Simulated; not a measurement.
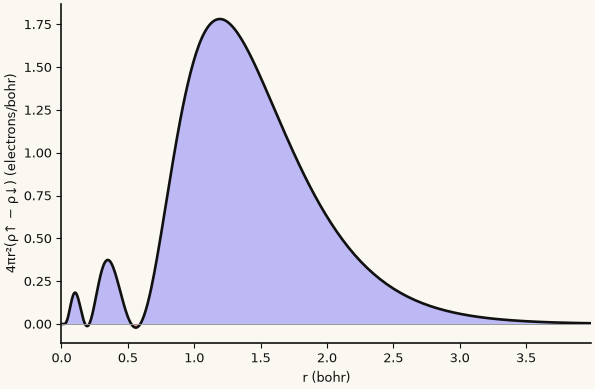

System: the gold ion Au³⁺, configuration [Xe] 4f14 5d8 (high spin). Level of theory: scalar-relativistic Kohn-Sham, SOGGA, spin-polarised, spherical densities, finite nucleus. Computed with the in-house radial solver.

The plot shows the radial spin density.

Question: Describe it and give its main numbers.

Answer: The curve integrates to 2 unpaired electrons, held by 5d (+2). Its largest value, 1.78 electrons/bohr, lies near r = 1.2 bohr. Regions of the opposite sign are negligible.

Timing: the run behind this took 0.4 s of wall time on one thread (processor not recorded).
